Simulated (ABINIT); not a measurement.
# BP: how lattice vibrations change the gap

BP in the hexagonal space group P6₃mc, a = 3.158 Å and c = 5.235 Å. The shift comes from the electron–phonon self-energy, computed by ABINIT with LDA and summed on 24 × 24 × 12 phonon wavevectors, taken at the Kohn–Sham energies.

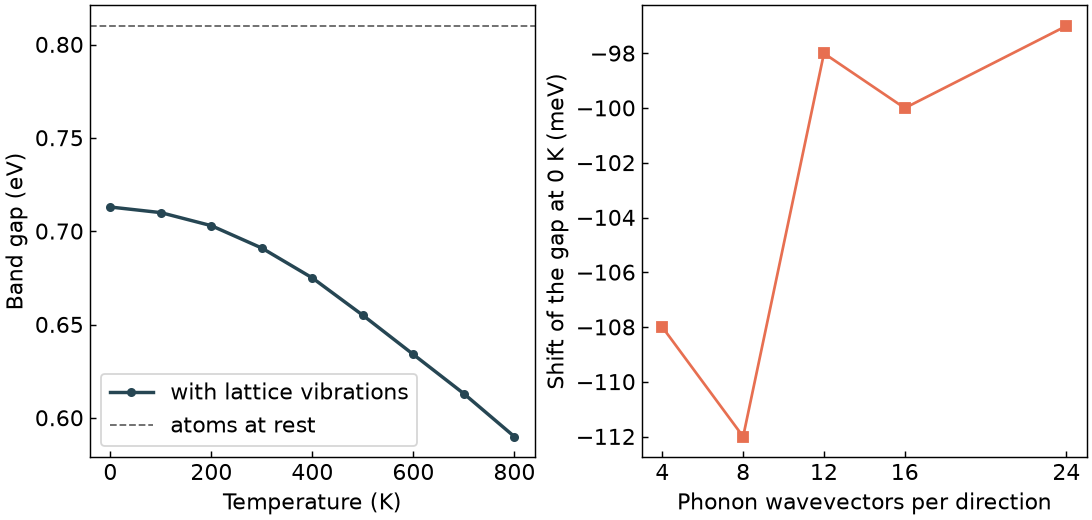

Zero-point motion lowers the gap by 97 meV. At 300 K the shift is −119 meV. The right panel follows the shift at 0 K from −108 meV on the coarsest mesh of phonon wavevectors to −97 meV on the finest. Above about 500 K the curve is nearly straight, with a slope of −0.22 meV/K. Thermal expansion is left out, and the gap of the resting crystal, 0.81 eV, is that of LDA, which is too small as a rule. BP normally takes another structure (F4̄3m).

Wall times in the study that this comes from, which may hold more runs than are used here (ABINIT, LDA, BP, 4 atoms, cutoff 38 Ha, q-mesh 4×4×2), all on 4 MPI ranks of Arm Neoverse V1, shared host:

| run | k-mesh | dense mesh | wall time |
| --- | --- | --- | --- |
| phonons and first-order potentials by linear response | 8×8×4 | – | 34 min |
| electron-phonon self-energy | 24×24×12 | 24×24×12 | 3.5 min |

Each time is that of one step. Some steps read the files of earlier runs, which need not all be listed here.
